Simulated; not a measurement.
## Mg27ClO26: geometry relaxation (part 1 of 5)

- system: Mg27ClO26 (defect cell, 54 atoms in the cell)
- method: DFT, PBE, plane-wave PAW, default files, scalar-relativistic, spin-polarised

The structure derives from an entry of the Crystallography Open Database. It belongs to a series of runs on one base structure; here: Cl on a O site, charge +0, ions relaxed.

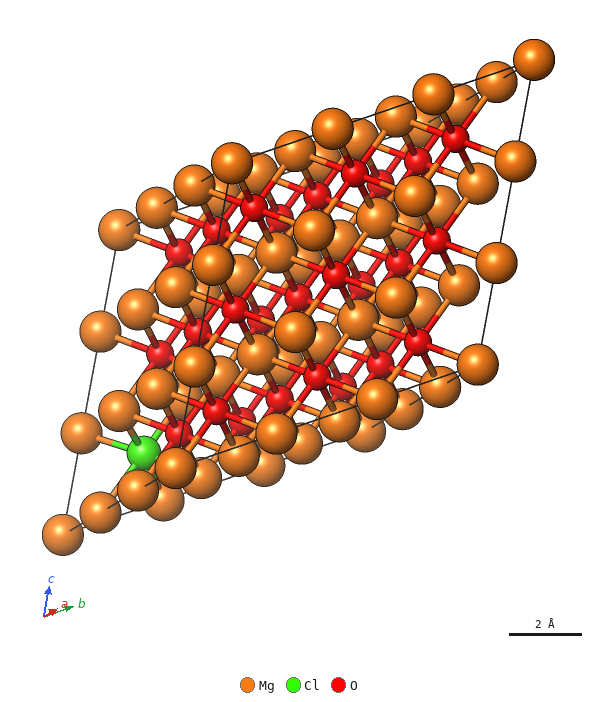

**Figure 1.** The starting structure (ball-and-stick view of the cell of the calculation, seen at an oblique angle). An atom can appear more than once, as a periodic image. Near neighbours in the periodic cell (some may lie outside the picture): Mg has 6 O at 2.11 Å; Mg has 1 Cl at 2.04 to 2.18 Å and 5 O at 2.11 Å; Cl has 6 Mg at 2.04 to 2.18 Å; O has 6 Mg at 2.11 Å.

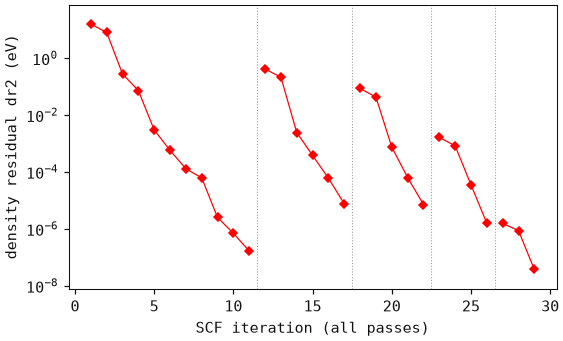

**Figure 2.** Convergence of the self-consistent field: density residual dr2 against the SCF iteration. The dotted lines part the SCF passes of the relaxation: geometry steps, rejected trials and re-solves on a re-selected basis. The 5 passes take 3 to 11 iterations each, 29 in all.

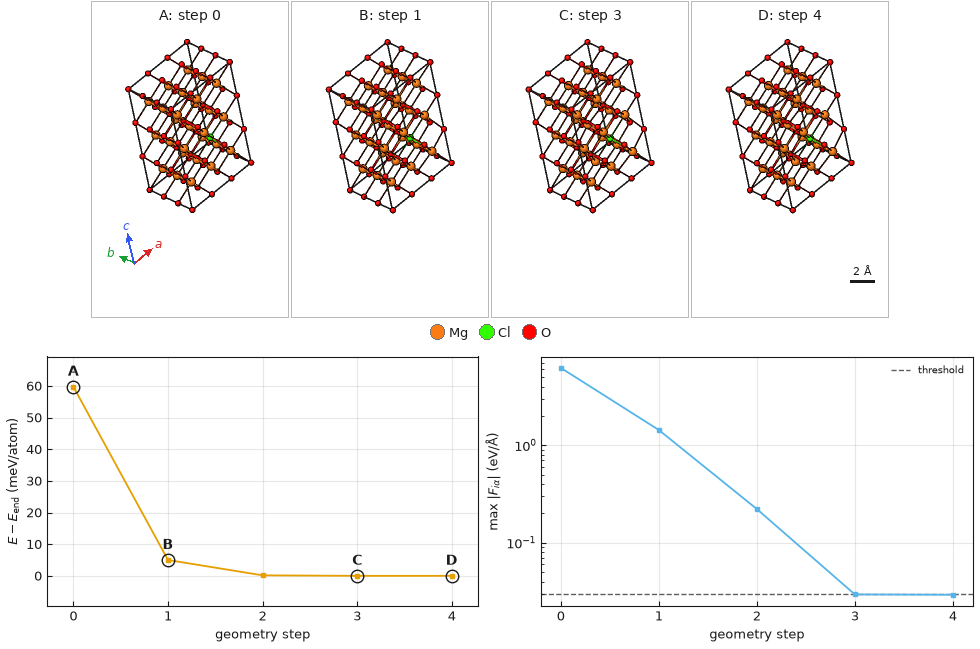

**Figure 3.** Frames of the relaxation (ball-and-stick view of the cell of the calculation (origin shifted), seen slightly off an axis) above the curves, on which the letters mark them (the first geometry is step 0 here and step 1 in the log).

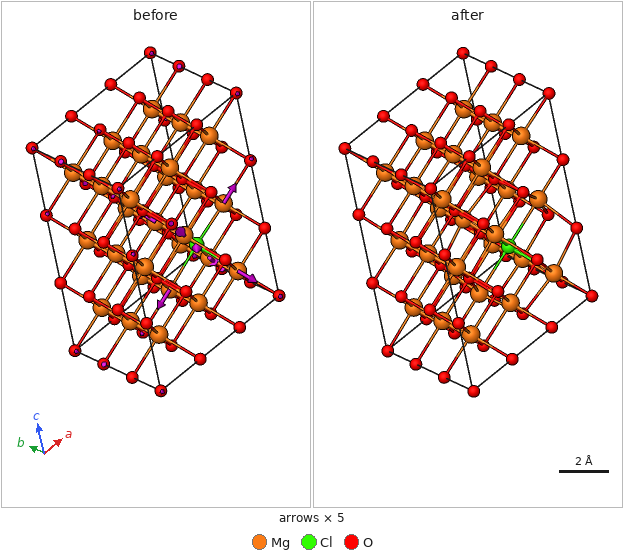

**Figure 4.** Before (left) and after (right) the relaxation, at one scale (ball-and-stick view of the cell of the calculation (origin shifted), seen slightly off an axis). The pink arrows give the displacements, magnified 5 times. After 4 geometry steps the energy has fallen by 59.7 meV per atom. The largest force component goes from 6.2 to 0.029 eV/Å. The largest moves, 0.21 Å, are those of Mg2, Mg4, Mg5, Mg10, Mg11 and Mg13. Largest moves by element: Mg 0.21 Å, Cl 0.12 Å, O 0.04 Å. The lattice vectors keep their values. Among the contacts that change: Mg11–Cl28 2.042 → 2.314 Å, Mg10–O45 2.109 → 1.945 Å, Mg10–Cl28 2.180 → 2.314 Å, Mg27–O42 2.108 → 2.066 Å. Among the angles that change: Mg2–O35–Mg11 90.0° → 101.3°, O34–Mg2–O47 180.0° → 168.7°, Cl28–Mg2–O34 91.8° → 84.4°. (Atoms are counted from 1 in the order of the input.)

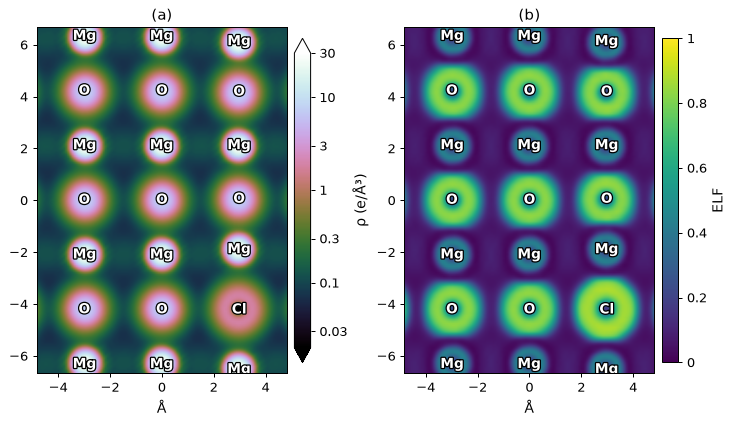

**Figure 5.** (a) valence pseudo-density; (b) ELF on the (11̄0) plane of the calculation cell. The section cuts through Mg, Cl and O sites. Mg–O (1.95 Å): ρ is about 0.48 e/Å³ halfway; the ELF is about 0.35 at the midpoint. Mg–Cl (2.31 Å): the density is about 0.38 e/Å³ at the midpoint; the ELF is about 0.60 at the midpoint. Mg–O (2.07 Å): ρ is about 0.36 e/Å³ halfway; the ELF is about 0.30 at the midpoint. Mg–O (2.11 Å): the density is about 0.33 e/Å³ at the midpoint; the ELF is about 0.30 at the midpoint (a contact without a shared pair). Away from the nuclei the density in this plane falls to 0.07 e/Å³ at its lowest. The fields are those of the smooth PAW valence density.

These pictures come from the run below.

**Input file**
```yaml
crystal:
  lattice:
    - [0.0, 6.3255, 6.3255]
    - [6.3255, 0.0, 6.3255]
    - [6.3255, 6.3255, 0.0]
  atoms:
    - { symbol: Mg, position: [0.0, 0.0, 0.0] }
    - { symbol: Mg, position: [0.0, 0.0, 0.3333333333] }
    - { symbol: Mg, position: [0.0, 0.0, 0.6666666667] }
    - { symbol: Mg, position: [0.0, 0.3333333333, 0.0] }
    - { symbol: Mg, position: [0.0, 0.3333333333, 0.3333333333] }
    - { symbol: Mg, position: [0.0, 0.3333333333, 0.6666666667] }
    - { symbol: Mg, position: [0.0, 0.6666666667, 0.0] }
    - { symbol: Mg, position: [0.0, 0.6666666667, 0.3333333333] }
    - { symbol: Mg, position: [0.0, 0.6666666667, 0.6666666667] }
    - { symbol: Mg, position: [0.3333333333, 0.0, 0.0] }
    - { symbol: Mg, position: [0.3333333333, 0.0, 0.3333333333] }
    - { symbol: Mg, position: [0.3333333333, 0.0, 0.6666666667] }
    - { symbol: Mg, position: [0.3333333333, 0.3333333333, 0.0] }
    - { symbol: Mg, position: [0.3333333333, 0.3333333333, 0.3333333333] }
    - { symbol: Mg, position: [0.3333333333, 0.3333333333, 0.6666666667] }
    - { symbol: Mg, position: [0.3333333333, 0.6666666667, 0.0] }
    - { symbol: Mg, position: [0.3333333333, 0.6666666667, 0.3333333333] }
    - { symbol: Mg, position: [0.3333333333, 0.6666666667, 0.6666666667] }
    - { symbol: Mg, position: [0.6666666667, 0.0, 0.0] }
    - { symbol: Mg, position: [0.6666666667, 0.0, 0.3333333333] }
    - { symbol: Mg, position: [0.6666666667, 0.0, 0.6666666667] }
    - { symbol: Mg, position: [0.6666666667, 0.3333333333, 0.0] }
    - { symbol: Mg, position: [0.6666666667, 0.3333333333, 0.3333333333] }
    - { symbol: Mg, position: [0.6666666667, 0.3333333333, 0.6666666667] }
    - { symbol: Mg, position: [0.6666666667, 0.6666666667, 0.0] }
    - { symbol: Mg, position: [0.6666666667, 0.6666666667, 0.3333333333] }
    - { symbol: Mg, position: [0.6666666667, 0.6666666667, 0.6666666667] }
    - { symbol: Cl, position: [0.1721430742, 0.1721430742, 0.1721430742], spin: 1.0 }
    - { symbol: O, position: [0.1666666667, 0.1666666667, 0.5] }
    - { symbol: O, position: [0.1666666667, 0.1666666667, 0.8333333333] }
    - { symbol: O, position: [0.1666666667, 0.5, 0.1666666667] }
    - { symbol: O, position: [0.1666666667, 0.5, 0.5] }
    - { symbol: O, position: [0.1666666667, 0.5, 0.8333333333] }
    - { symbol: O, position: [0.1666666667, 0.8333333333, 0.1666666667] }
    - { symbol: O, position: [0.1666666667, 0.8333333333, 0.5] }
    - { symbol: O, position: [0.1666666667, 0.8333333333, 0.8333333333] }
    - { symbol: O, position: [0.5, 0.1666666667, 0.1666666667] }
    - { symbol: O, position: [0.5, 0.1666666667, 0.5] }
    - { symbol: O, position: [0.5, 0.1666666667, 0.8333333333] }
    - { symbol: O, position: [0.5, 0.5, 0.1666666667] }
    - { symbol: O, position: [0.5, 0.5, 0.5] }
    - { symbol: O, position: [0.5, 0.5, 0.8333333333] }
    - { symbol: O, position: [0.5, 0.8333333333, 0.1666666667] }
    - { symbol: O, position: [0.5, 0.8333333333, 0.5] }
    - { symbol: O, position: [0.5, 0.8333333333, 0.8333333333] }
    - { symbol: O, position: [0.8333333333, 0.1666666667, 0.1666666667] }
    - { symbol: O, position: [0.8333333333, 0.1666666667, 0.5] }
    - { symbol: O, position: [0.8333333333, 0.1666666667, 0.8333333333] }
    - { symbol: O, position: [0.8333333333, 0.5, 0.1666666667] }
    - { symbol: O, position: [0.8333333333, 0.5, 0.5] }
    - { symbol: O, position: [0.8333333333, 0.5, 0.8333333333] }
    - { symbol: O, position: [0.8333333333, 0.8333333333, 0.1666666667] }
    - { symbol: O, position: [0.8333333333, 0.8333333333, 0.5] }
    - { symbol: O, position: [0.8333333333, 0.8333333333, 0.8333333333] }
magnetization:
  spin_polarized: true
kpoints:
  mp_grid: { grid: [3, 3, 3] }
scf:
  occupations: { method: fermi_dirac, width: 0.01 }
hamiltonian:
  xc: pbe
  pseudopotentials: { kind: paw }
output:
  forces: true
  stress: true
  populations: true
  efg:
    quadrupole_moments_barn: { Mg: 0.1994, Cl: -0.08112, O: -0.02558 }
    contact_densities: true
  write_density: true
  write_potential: true
  elf: true
  volumetric_format: npy
relax:
  f_tol: 0.03
  max_steps: 40
```

Command:
```bash
dft run input.yaml --threads 4 --pin off --max-ram 10240MiB --backend cpu --events-out ev --progress --plain --runs-dir out
```

**What the program printed**
```
Warning: output.stress: scf.convergence.dr2_threshold = 1e-7 eV (the SCF's general default) is looser than the 5.4e-9 eV advised for a printed stress (1e-10 eV for each atom of the cell: 54). What an SCF threshold leaves in a stress goes as its square root, and in the free energy as the threshold itself, and one threshold admits the most on a small cell: of the crystals measured, under no hybrid functional and no lock of the moments, on runs that ended without the residual-converged pass, on stresses that held no estimate of that error, the worst erred by over 100 MPa in a component at 1e-7 eV an atom and by under 5 at 1e-10. Every solve of this run answers to scf.convergence.dr2_threshold, and the tensor of one is reported: a single SCF on the reported geometry and on this run's grids (its basis.xc_grid and basis.ecutrho_ratio typed), with scf.convergence.dr2_threshold at 5.4e-9 eV or tighter, prints it and tightens no other solve. Else set scf.convergence.dr2_threshold to 5.4e-9 eV or tighter. The threshold is an SCF's pass mark: one that does not reach it within its budget of iterations ends unconverged, or closes short of it on a stop that the run arms, and scf.convergence.dr2_threshold's page says what that costs each kind of run
Engine: dft, aarch64-unknown-linux-gnu
Pseudopotentials: kind: paw
Pseudopotential: Mg, paw, valence charge 10, recommended cutoff 420 eV (normal), Mg.paw
Pseudopotential: Cl, paw, valence charge 7, recommended cutoff 420 eV (normal), Cl.paw
Pseudopotential: O, paw, valence charge 6, recommended cutoff 420 eV (normal), O.paw
Functional definition: PBE
  parameter kappa = 0.804
  parameter beta = 0.06672455060314922
  exchange = pbe_x(kappa = kappa, mu = beta*pi^2/3)
  correlation = pbe_c(beta = beta)
Crystal: 54 atoms, lattice volume = 506.191 Å³
Basis set: ecut = 420 eV, 9841 PW (Γ), exchange–correlation on 120×120×120 points (8 copies of the dense FFT grid, shifted against one another)
Bands: 271, of which v1, the nominal top of the filled ones, is band 217 counted from 1 (216 counted from 0)
Symmetry: 6 space group operations
Space group: R3m (ITA 160), of the structure as read, at distance tolerance 8.0e-5 Å
Magnetic group: BNS 160.65 (UNI 1295), of the structure as read, at distance tolerance 8.0e-5 Å
k-points: 6 of 27 (time reversal used)
Non-local potential: Mg, projectors of the file, l = 0: 3, l = 1: 2, l = 2: 1
Non-local potential: Cl, projectors of the file, l = 0: 2, l = 1: 2, l = 2: 2
Non-local potential: O, projectors of the file, l = 0: 2, l = 1: 2, l = 2: 1
PAW form: soft (Blöchl's): semilocal exchange-correlation on the pseudo side does not see the compensation charge
PAW one-centre angular grid: Mg, 110 points (default); XC on 64 Gauss nodes
PAW one-centre angular grid: Cl, 110 points (default); XC on 64 Gauss nodes
PAW one-centre angular grid: O, 110 points (default); XC on 64 Gauss nodes
Initial density: superposition of atomic densities (chi_scale 0.1, normalization cell, long waves kept (reshape's long-wave potential 0.04 eV rms))
Starting moments: Σ|m| = 1 μB on 1 of 54 sites
Initial wavefunctions: pseudopotential atomic-orbital guess
Functional: x = pbe(κ = 0.804, μ = 0.2195149727645171), c = pbe(β = 0.06672455060314922)
SCF iter   1: F=—  HF=-67846.849837 eV  |F-HF|=—  |Δ(HF+E_count)|=         —  Δρ=3.71e-2 (↑3.71e-2 ↓3.58e-2)  dr2=1.58e1  dr2_m=2.42e-1  M=0.046 μB ∫|m|=0.120 μB  β_m=0.30  ethr=3.10e-3  ⟨swp⟩=5.9  Hψ=12434  notcnv=0  defer=97
preconditioner: auto → Resta (q_TF=auto, 2.658 Å⁻¹)  ε∞=3.4  [insulator: Δε(μ)=0.658 eV  Ē_g=15.632 eV  σ=0.010 eV  W_gap=0.65  n_scr=168 (ndim 8)  ℏωp=24.3 eV  f_vac=0.000  D(μ)=7.86/eV (n_scr^D=50)  ε∞_Penn≈3.4]
spin=Collinear: Resta preconditioning applied to the charge; magnetization (m = ρ↑ − ρ↓) channel mixes plain (no charge-response kernel on spin).
SCF iter   2: F=—  HF=-67845.106293 eV  |F-HF|=—  |Δ(HF+E_count)|=    1.74e0  Δρ=2.61e-2 (↑2.61e-2 ↓2.53e-2)  dr2=8.11e0  dr2_m=1.26e-1  M=0.040 μB ∫|m|=0.091 μB  β_m=0.30  ethr=3.10e-3  ⟨swp⟩=2.0  Hψ=3818  notcnv=0  defer=571
SCF iter   3: F=—  HF=-67844.906668 eV  |F-HF|=—  |Δ(HF+E_count)|=   2.00e-1  Δρ=7.19e-3 (↑6.23e-3 ↓7.19e-3)  dr2=2.81e-1  dr2_m=6.50e-2  M=0.045 μB ∫|m|=0.074 μB  β_m=0.30  ethr=1.87e-3  ⟨swp⟩=3.7  Hψ=6794  notcnv=0  defer=589
SCF iter   4: F=—  HF=-67844.875364 eV  |F-HF|=—  |Δ(HF+E_count)|=   3.13e-2  Δρ=4.14e-3 (↑3.41e-3 ↓4.14e-3)  dr2=7.33e-2  dr2_m=3.35e-2  M=0.036 μB ∫|m|=0.058 μB  β_m=0.30  ethr=6.50e-5  ⟨swp⟩=3.8  Hψ=6103  notcnv=0  defer=577
SCF iter   5: F=—  HF=-67844.904563 eV  |F-HF|=—  |Δ(HF+E_count)|=   2.92e-2  Δρ=2.06e-3 (↑2.04e-3 ↓2.06e-3)  dr2=3.02e-3  dr2_m=1.74e-2  M=0.028 μB ∫|m|=0.045 μB  β_m=0.30  ethr=1.69e-5  ⟨swp⟩=2.6  Hψ=5381  notcnv=0  defer=577
SCF iter   6: F=—  HF=-67844.907746 eV  |F-HF|=—  |Δ(HF+E_count)|=   3.18e-3  Δρ=1.44e-3 (↑1.44e-3 ↓1.41e-3)  dr2=5.77e-4  dr2_m=9.09e-3  M=0.022 μB ∫|m|=0.035 μB  β_m=0.30  ethr=6.96e-7  ⟨swp⟩=2.0  Hψ=5880  notcnv=0  defer=577
SCF iter   7: F=—  HF=-67844.911892 eV  |F-HF|=—  |Δ(HF+E_count)|=   4.15e-3  Δρ=1.05e-3 (↑1.05e-3 ↓9.81e-4)  dr2=1.31e-4  dr2_m=4.75e-3  M=0.017 μB ∫|m|=0.028 μB  β_m=0.30  ethr=1.33e-7  ⟨swp⟩=2.5  Hψ=5700  notcnv=0  defer=577
Mixer restart at iter 7: flushing history
spin-set hold released at iteration 7 (site moments contracting): the magnetisation degrees of freedom join the quasi-Newton model from the next iteration; the mixer history was flushed
SCF iter   8: F=—  HF=-67844.913590 eV  |F-HF|=—  |Δ(HF+E_count)|=   1.70e-3  Δρ=7.57e-4 (↑7.57e-4 ↓7.13e-4)  dr2=6.25e-5  dr2_m=2.48e-3  M=0.014 μB ∫|m|=0.022 μB  β_m=0.65  ethr=3.03e-8  ⟨swp⟩=2.5  Hψ=4197  notcnv=0  defer=577
SCF iter   9: F=—  HF=-67844.915456 eV  |F-HF|=—  |Δ(HF+E_count)|=   1.87e-3  Δρ=2.42e-5 (↑2.13e-5 ↓2.42e-5)  dr2=2.53e-6  dr2_m=1.67e-6  M=0.003 μB ∫|m|=0.004 μB  β_m=0.71  ethr=1.44e-8  ⟨swp⟩=3.0  Hψ=6230  notcnv=0  defer=577
SCF iter  10: F=—  HF=-67844.915459 eV  |F-HF|=—  |Δ(HF+E_count)|=   3.60e-6  Δρ=1.05e-5 (↑1.05e-5 ↓9.73e-6)  dr2=7.01e-7  dr2_m=2.71e-7  M=0.001 μB ∫|m|=0.002 μB  β_m=0.77  ethr=5.84e-10  ⟨swp⟩=8.6  Hψ=18915  notcnv=0
SCF iter  11: F=-67844.915460 eV  HF=-67844.915460 eV  |F-HF|=2.10e-8  |Δ(HF+E_count)|=   8.35e-7  Δρ=4.39e-6 (↑4.39e-6 ↓4.27e-6)  dr2=1.68e-7  dr2_m=3.22e-8  M=0.001 μB ∫|m|=0.001 μB  ethr=1.62e-10  ⟨swp⟩=8.0  Hψ=17574  notcnv=0
WARN: the starting moments were not kept: the SCF closed with an absolute magnetisation of 9.3e-4 μB, where they sum to 1 μB in size (1 site). That is at most 0.1 of that sum. Measured as dr2_m measures the in/out step, that magnetisation stands 7.3e-9 eV from none, at or under the dr2_threshold of 2.3e-5 eV: it is no larger than a step whose dr2_m would equal this threshold. The system may hold no moment; this SCF shows only that its start led to no more than that. To try another start: raise the starting moments (crystal.atoms[].spin, magnetization.per_species, magnetization.initial_magnetization, or on a non-collinear deck that types none of these the spinor_matrix: blocks that start its atoms; where the total moment is fixed, keep their sum and leave initial_magnetization as it is; typed ones take the place of any that the run laid by itself, positive ones on a crystal's lanthanoids without a Hubbard term where scf.initial_density.shell_occupations: [] is typed) or, if the notice of its spin-set hold's release reads "site moments contracting" or "site moments show no strong build", lengthen the hold (scf.mixing.spin_hold: { on: { confirm: 4 } }). Each may lead to a state that holds a moment. A second SCF, from the converged charge density, with the starting moments and any scf.initial_density.shell_occupations laid on it anew, would have followed, and was not run: the deck does not ask for one (magnetization.retry_lost_moments is false, the default). To let it run, set magnetization.retry_lost_moments: true and run the deck again, where that key's refused combinations let it; where memory then withholds it, that run's warning says so.
SCF 1 converged in 11 iterations: F = -67844.915460 eV  dr2 = 1.68e-7
  greatest PAW one-centre occupation: 1.000 electrons in one spin orbital (limit 2), on the Mg atom at site 4 (counted from 0), in its partial waves of l = 1
```

Timing: the run behind this (54 atoms in its input) took 5.2 min of wall time on 4 threads of Arm Neoverse V2, with a peak memory of 3.8 GiB. The host was shared with other jobs. The program was a development build.
